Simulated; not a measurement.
# MnO: which moments are parallel?

MnO in the hexagonal space group P6₃mc. Collinear spins, PBEsol+U. Arrows show the moments; their direction in space is only a way to draw them. Other atoms are drawn small. Thin lines mark a cell that repeats in the calculation.

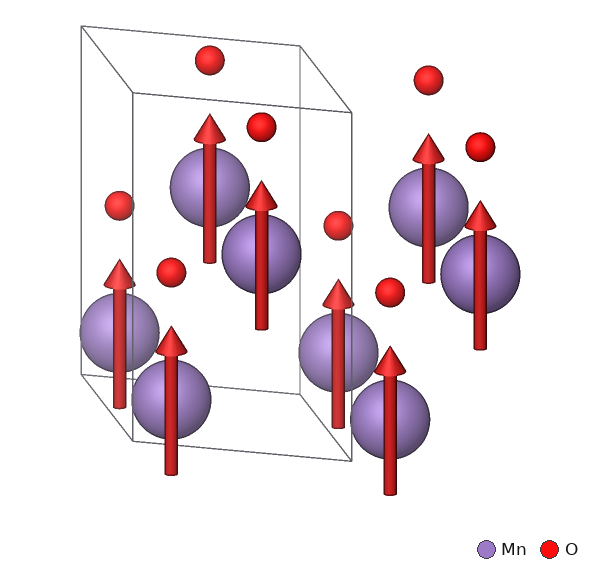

The Mn atoms carry 3.94 μB each, as the program attributes them to the atoms. Weaker moments, up to 0.12 μB on O, have no arrow. All Mn moments point the same way: the order is ferromagnetic. One run doesn't tell whether another order has a lower energy.

Cost of the run (SCF, PBEsol+U, spin-polarised, MnO, 4 atoms, k-mesh 8×8×4, cutoff 420 eV): 6.7 s of wall time on 4 threads of Arm Neoverse V1, shared host.
